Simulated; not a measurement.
# Sn4As3: from the listed structure to its properties, part 3 of 3

The task, for Sn4As3: relax cell and atoms.

DFT PBE, scalar-relativistic, plane waves, PAW.

## (4) The relaxation

File input.yaml:

```yaml
crystal:
  lattice:
    - [2.0786929042, 1.2001339078, 12.2087285396]
    - [-2.0786929042, 1.2001339078, 12.2087285396]
    - [0.0, -2.4002678156, 12.2087285396]
  atoms:
    - { symbol: Sn, position: [0.8651437335, 0.8651437335, 0.8651437335] }
    - { symbol: Sn, position: [0.1348562665, 0.1348562665, 0.1348562665] }
    - { symbol: Sn, position: [0.7105841641, 0.7105841641, 0.7105841641] }
    - { symbol: Sn, position: [0.2894158359, 0.2894158359, 0.2894158359] }
    - { symbol: As, position: [0.0, 0.0, 0.0] }
    - { symbol: As, position: [0.5703927111, 0.5703927111, 0.5703927111] }
    - { symbol: As, position: [0.4296072889, 0.4296072889, 0.4296072889] }
basis:
  ecutwfc: 420
kpoints:
  mp_grid: { grid: [12, 12, 12] }
hamiltonian:
  xc: pbe
scf:
  occupations: { method: gaussian, width: 0.1 }
output:
  forces: true
  stress: true
  eigenvalues: true
  write_density: true
  write_potential: true
  elf: true
  volumetric_format: npy
relax:
  adjacent_minimum: "off"
  f_tol: 0.005
  max_steps: 80
  cell: { stress_tol: 0.05 }
```

Launch:

```sh
$ dft run input.yaml --threads 2 --pin off --max-ram 5120MiB --backend cpu --events-out ev --progress --plain --runs-dir out
```

Output:

```text
Warning: RAYON_NUM_THREADS=2 ignored (pool sized by the plan → 2); use --threads N
basis.fft_grid_basis auto: the FFT boxes are laid along the combinations [[1, -1, 0], [0, 1, 0], [0, -1, 1]] of the cell's own vectors, 4.157, 12.442 and 4.157 Å long. The dense box has 30×90×30 points. Along the cell's own vectors, as sized, it would have 90×90×90, 9.00 times as many. Of the 12 symmetry operations that the crystal satisfies within crystal.symmetry.tolerance (time reversal apart; of a slab, those that keep its plane) the dense box along the cell's own vectors carries 12, and the one as laid loses 8 of those. basis.fft_grid_basis: typed keeps the cell's own vectors: state it where this run's energies or levels are differenced outside the engine with another run's, or held beside a run that keeps those vectors. Those combinations have planes normal to reciprocal vector 3, as the cell's own vectors have. Each planar average written beside output.write_density, output.write_potential has a row for each plane of the box: 30. The volumetric files lie along those combinations, not along the cell's own vectors: a cube or XSF file states them, and fields.json those of NumPy files.
Engine: dft, x86_64-unknown-linux-gnu
Pseudopotentials: kind: paw
Pseudopotential: Sn, paw, valence charge 14, recommended cutoff 420 eV (normal), Sn.paw
Pseudopotential: As, paw, valence charge 15, recommended cutoff 420 eV (normal), As.paw
Functional definition: PBE
  parameter kappa = 0.804
  parameter beta = 0.06672455060314922
  exchange = pbe_x(kappa = kappa, mu = beta*pi^2/3)
  correlation = pbe_c(beta = beta)
Crystal: 7 atoms, lattice volume = 182.743 Å³
Basis set: ecut = 420 eV, 3521 PW (Γ), FFT grids on a1−a2, a2, −a2+a3, exchange–correlation on 60×180×60 points (8 copies of the dense FFT grid, shifted against one another)
Bands: 61, of which v1, the nominal top of the filled ones, is band 51 counted from 1 (50 counted from 0)
Symmetry: 12 space group operations
Space group: R-3m (ITA 166), of the structure as read, at distance tolerance 5.7e-5 Å
k-points: 189 of 1728
Non-local potential: Sn, projectors of the file, l = 0: 2, l = 1: 2, l = 2: 2, l = 3: 2
Non-local potential: As, projectors of the file, l = 0: 2, l = 1: 2, l = 2: 3, l = 3: 1
PAW form: soft (Blöchl's): semilocal exchange-correlation on the pseudo side does not see the compensation charge
PAW one-centre angular grid: Sn, 590 points (default); XC on 64 Gauss nodes
PAW one-centre angular grid: As, 590 points (default); XC on 64 Gauss nodes
Initial density: superposition of atomic densities (neutral atoms: chi_scale 0, normalization atom), corrected by the library's trained network
Initial wavefunctions: pseudopotential atomic-orbital guess
Functional: x = pbe(κ = 0.804, μ = 0.2195149727645171), c = pbe(β = 0.06672455060314922)
SCF iter   1: F=—  HF=-38665.785672 eV  |F-HF|=—  |Δ(HF+E_count)|=         —  Δρ=1.28e-3  dr2=4.72e-3  ethr=1.77e-3  ⟨swp⟩=6.8  Hψ=44807  notcnv=0  defer=13
preconditioner: auto → Kerker (q_TF=auto, 2.472 Å⁻¹)  [metal: Δε(μ)=0.004 eV  Ē_g=17.371 eV  σ=0.100 eV  W_gap=0.02  n_scr=50 (ndim 8)  ℏωp=23.1 eV  f_vac=0.002  D(μ)=2.58/eV (n_scr^D=6)]
SCF iter   2: F=—  HF=-38665.781876 eV  |F-HF|=—  |Δ(HF+E_count)|=   3.80e-3  Δρ=7.16e-4  dr2=1.58e-3  ethr=4.68e-6  ⟨swp⟩=2.0  Hψ=19739  notcnv=0  defer=21
SCF iter   3: F=—  HF=-38665.781726 eV  |F-HF|=—  |Δ(HF+E_count)|=   1.51e-4  Δρ=3.16e-4  dr2=2.92e-4  ethr=1.56e-6  ⟨swp⟩=2.0  Hψ=19596  notcnv=0  defer=21
SCF iter   4: F=—  HF=-38665.781655 eV  |F-HF|=—  |Δ(HF+E_count)|=   7.02e-5  Δρ=1.43e-4  dr2=5.51e-5  ethr=2.89e-7  ⟨swp⟩=2.0  Hψ=20343  notcnv=0  defer=21
SCF iter   5: F=—  HF=-38665.781664 eV  |F-HF|=—  |Δ(HF+E_count)|=   9.03e-6  Δρ=6.33e-5  dr2=1.03e-5  ethr=5.46e-8  ⟨swp⟩=2.0  Hψ=17899  notcnv=0  defer=21
SCF iter   6: F=—  HF=-38665.781665 eV  |F-HF|=—  |Δ(HF+E_count)|=   9.10e-7  Δρ=2.17e-5  dr2=1.43e-6  ethr=1.02e-8  ⟨swp⟩=2.0  Hψ=20355  notcnv=0  defer=21
SCF iter   7: F=—  HF=-38665.781665 eV  |F-HF|=—  |Δ(HF+E_count)|=   1.87e-7  Δρ=8.94e-6  dr2=2.45e-7  ethr=1.41e-9  ⟨swp⟩=2.0  Hψ=20359  notcnv=0  defer=21
SCF iter   8: F=-38665.781665 eV  HF=-38665.781665 eV  |F-HF|=3.30e-8  |Δ(HF+E_count)|=   1.17e-8  Δρ=3.28e-6  dr2=5.37e-8  ethr=9.90e-11  ⟨swp⟩=13.4  Hψ=81050  notcnv=0
SCF 1 converged in 8 iterations: F = -38665.781665 eV  dr2 = 5.37e-8
relax step   1: F+E_penalty+E_count = -38665.78166547 eV  Δ(F+E_penalty+E_count) = +0.000e0 eV  max|allowed force component| = 5.323e-2 eV/Å  Δτ_max = 0.0000 Å  P = +0.105 GPa  Ω = 182.743 Å³  (8 SCF iters, dr2 threshold 1.00e-7 eV, accepted)
[... 13 lines left out ...]
relax step   2: F+E_penalty+E_count = -38665.78078444 eV  Δ(F+E_penalty+E_count) = +8.810e-4 eV  max|allowed force component| = 7.226e-2 eV/Å  Δτ_max = 0.0263 Å  P = -0.090 GPa  Ω = 182.818 Å³  energy of the carried Pulay correction = -1.458e-5 eV  (6 SCF iters, dr2 threshold 5.24e-7 eV, rejected (line search))
[... 16 lines left out ...]
relax step   3: F+E_penalty+E_count = -38665.78418159 eV  Δ(F+E_penalty+E_count) = -2.516e-3 eV  max|allowed force component| = 5.752e-3 eV/Å  Δτ_max = 0.0077 Å  P = +0.007 GPa  Ω = 182.891 Å³  energy of the carried Pulay correction = -2.889e-5 eV  (11 SCF iters, accepted)
[... 10 lines left out ...]
relax step   4: F+E_penalty+E_count = -38665.78425188 eV  Δ(F+E_penalty+E_count) = -7.029e-5 eV  max|allowed force component| = 1.569e-3 eV/Å  Δτ_max = 0.0008 Å  P = +0.001 GPa  Ω = 182.907 Å³  energy of the carried Pulay correction = -3.189e-5 eV  (5 SCF iters, dr2 threshold 1.39e-8 eV, accepted)
[... 11 lines left out ...]
relax step   5: F+E_penalty+E_count = -38665.78428334 eV  Δ(F+E_penalty+E_count) = -3.146e-5 eV  max|allowed force component| = 1.582e-3 eV/Å  Δτ_max = 0.0000 Å  P = +0.001 GPa  Ω = 182.907 Å³  stress off target by 4.97e-3 GPa  SCF on the basis re-selected at this cell (its energy is not comparable with the rows above)  (6 SCF iters)
basis re-selected at this cell: Δ(F+E_penalty+E_count) = -3.146e-5 eV, ΔP = -0.000 GPa vs the last step (what re-selecting the basis moved, of the pressure what is left beyond the Pulay correction that the steps carried, after the strain that the cell walked since its last selection, with what the two solves' SCF thresholds leave and, on support functions, any second-order correction that the steps lacked; it is no measure of the basis error at this ecutwfc). This SCF's stress stands 4.97e-3 GPa from its target on what of the cell is left free (relax.cell.stress_tol is 5.00e-2 GPa) and its largest allowed force component is 1.58e-3 eV/Å (relax.f_tol is 5.00e-3 eV/Å): within both
SCF converged after 6 iterations
Free energy (F): -38665.784283 eV
Harris-Foulkes:  -38665.784283 eV  (|F-HF|=0.00e0)
Internal energy: -38665.771969 eV  (E = F + TS)
E sigma→0 (E₀):  -38665.778126 eV
Entropy (-TS):   -0.012314 eV (-1.759 meV/atom)
Fermi energy:    9.781324 eV
--- Per-component energies (eV) ---
  E_band       = -1091.829239
  E_kinetic    = 1051.018126
  E_local      = -8960.631083  (includes V_loc(G=0)·N_el)
  E_nonlocal   = -2142.139633
  E_hartree    = 5149.381739
  E_xc         = -1767.842607
  E_vxc        = -621.327131  (∫ρ·V_xc dr)
  E_paw        = -22046.276144  (= ΣΔE_a)
  E_vpaw       = -717.512940  (= ΣTr[D̂ρ^β])
  E_aug_tail   = 0.000021  (compensation charges beyond the density's cutoff)
  E_ewald      = -9949.282388
  E_smearing   = -0.012314  (= −TS)
  E_closure    = -0.000000  (closes the sum)
  Σ components = -38665.784283   (vs F -38665.784283, Δ=0.00e0)
--- Forces (eV/Å), atoms counted from 1 ---
  atom   1  Sn    -0.00000000    -0.00000000     0.00147000
  atom   2  Sn     0.00000000     0.00000000    -0.00147000
  atom   3  Sn     0.00000000     0.00000000    -0.00065340
  atom   4  Sn    -0.00000000     0.00000000     0.00065340
  atom   5  As     0.00000000    -0.00000000     0.00000000
  atom   6  As     0.00000000    -0.00000000    -0.00158169
  atom   7  As    -0.00000000     0.00000000     0.00158169
  max |Σ_I F_I| component: 4.92e-18 eV/Å
--- Stress (GPa, compression-positive) ---
       -0.001121       0.000000      -0.000000
        0.000000      -0.001121       0.000000
       -0.000000       0.000000       0.004967
  P = ⅓ Tr σ = 0.0009 GPa (0.009 kbar)
--- Band table (eV; the first three rows and the last of 189) ---
  k-point 0: bands = ["-25.6341", "-25.6341", "-25.6341", "-25.6341", "-25.6311", "-25.6311", "-25.6264", "-25.6264", "-25.6264", "-25.6264", "-25.6108", "-25.6108", "-25.6090", "-25.5994", "-25.5994", "-11.7794", "-11.7794", "-11.7711", "-11.7711", "-11.7659", "-11.7658", "-11.7658", "-11.7653", "-11.7533", "-11.7533", "-11.6923", "-11.6923", "-11.6498", "-11.6498", "-11.6388", "-11.6057", "-11.6057", "-11.5951", "-11.5795", "-11.5795", "-2.7628", "-2.1746", "-1.8976", "1.9835", "2.0510", "5.3725", "5.6613", "8.7164", "8.7164", "8.8288", "8.8288", "8.9261", "8.9261", "9.5159", "9.6389", "10.2657", "11.1135", "11.1135", "11.8223", "12.5233", "12.5233", "12.5488", "12.5488", "12.6656", "12.9574", "14.7597"]
[... 3 lines left out ...]
--- Relaxed structure (4 steps of the walk, 3 accepted, 1 SCFs on fresh bases) ---
  F+E_penalty+E_count = -38665.78428334 eV   max|allowed force component| = 1.582e-3 eV/Å   (the final SCF, on the basis selected at the relaxed cell)
  cell:  # Å, volume = 182.9066 Å³
    - [2.073255172667458, 1.1969944320383414, 12.283817530973074]
    - [-2.073255172667458, 1.1969944320383414, 12.283817530973074]
    - [-2.4907713644070367e-34, -2.393988864076683, 12.283817530973074]
  atoms:
    - { symbol: Sn, position: [0.8649485930250628, 0.8649485930250628, 0.8649485930250628] }
    - { symbol: Sn, position: [0.13505140697493703, 0.13505140697493703, 0.13505140697493703] }
    - { symbol: Sn, position: [0.7108167090292038, 0.7108167090292038, 0.7108167090292038] }
    - { symbol: Sn, position: [0.2891832909707962, 0.2891832909707962, 0.2891832909707962] }
    - { symbol: As, position: [-6.766132897498758e-21, -6.7661328974987424e-21, -6.766132897498741e-21] }
    - { symbol: As, position: [0.5703829916692933, 0.5703829916692933, 0.5703829916692933] }
    - { symbol: As, position: [0.4296170083307066, 0.4296170083307066, 0.4296170083307066] }
```

It took 3 min on 2 threads of Intel Xeon 6975P-C (Granite Rapids), shared host; peak memory 1.6 GiB.

Step by step:

| step | energy from step 1 (eV/cell) | largest force component (eV/Å) | pressure (GPa) | volume (Å³) |
| --- | --- | --- | --- | --- |
| 1 | 0.0000 | 0.0532 | 0.10 | 182.74 |
| 2 | 0.0009 | 0.0723 | -0.09 | 182.82 |
| 3 | -0.0025 | 0.0058 | 0.01 | 182.89 |
| 4 | -0.0026 | 0.0016 | 0.00 | 182.91 |
| 5 | -0.0026 | 0.0016 | 0.00 | 182.91 |

Step 1 is the start. Step 5 repeats the geometry before it on a plane-wave basis chosen anew for that cell, so its energy need not be comparable with the rows above. Step 2 was tried and not accepted.

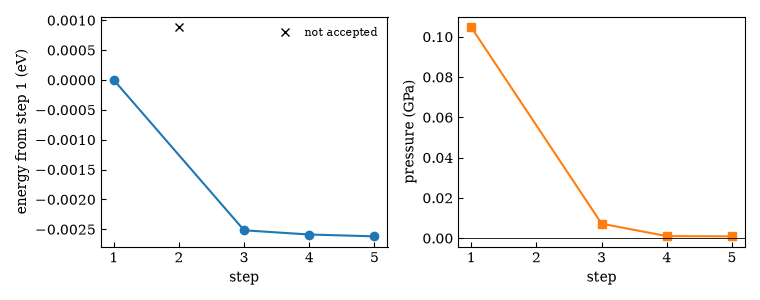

Energy and pressure along the relaxation.

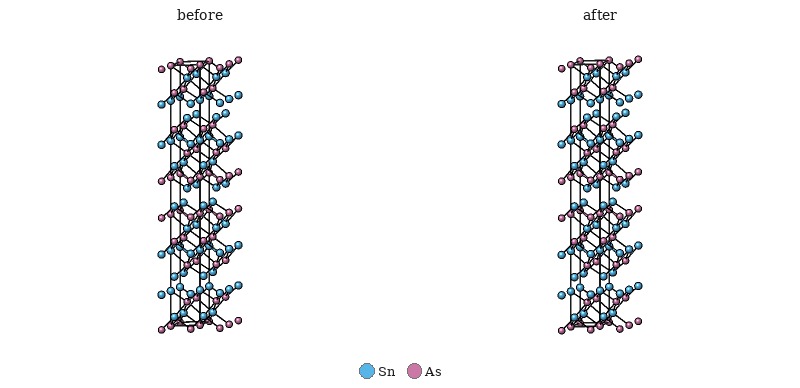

The structure before (left) and after (right) the relaxation, drawn at the same scale.

Lengths and angles in the start's conventional setting:

|  | before | after | change |
| --- | --- | --- | --- |
| a (Å) | 4.157 | 4.147 | -0.3 % |
| b (Å) | 4.157 | 4.147 | -0.3 % |
| c (Å) | 36.626 | 36.851 | +0.6 % |
| volume (Å³/atom) | 26.11 | 26.13 | +0.1 % |
| shortest distance (Å) | 2.785 | 2.788 | +0.1 % |
| space group (0.01 Å) | R-3m | R-3m | same |

Forces and stress were held to the start's 12 operations: a distortion of lower symmetry was not tested.

The maps below are laid out on this run's own conventional cell (a, b, c = 4.147, 4.147, 36.851 Å).

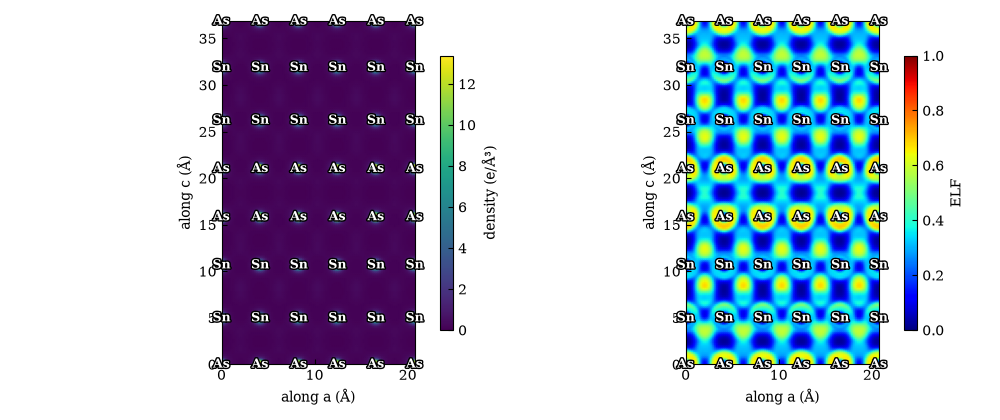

Density (left) and ELF (right) in a lattice plane of the grid's cell (edges 4.15 and 36.85 Å, at 0.000 of the third edge), which holds Sn and As. Only atoms in the plane are labelled; the density scale stops at 13.38 e/Å³. Both are smooth fields of the valence electrons: close to the nuclei they are not physical.

The highest ELF values outside the cores: 0.70 on the As–Sn line, 1.2 Å from As; 0.70 beside As, off the lines to its neighbours, 1.0 Å from As; 0.68 in the shell around As, 1.0 Å from As.

## (5) Results

This closing draws on all 3 parts. Changes of volume or cell count from the first structure of part 1.

| quantity | value |
| --- | --- |
| relaxed cell (conventional) | a = 4.147 Å, b = 4.147 Å, c = 36.851 Å, α = 90.00°, β = 90.00°, γ = 120.00° |
| space group (0.01 Å) | R-3m (No. 166) |
| volume | 26.13 Å³/atom |
| formation energy (elements from runs with the same settings, not shown) | -0.07 eV/atom |

**Reading.** The cell grew by 5.5 % in volume on relaxing. PBE usually gives cells somewhat too large.
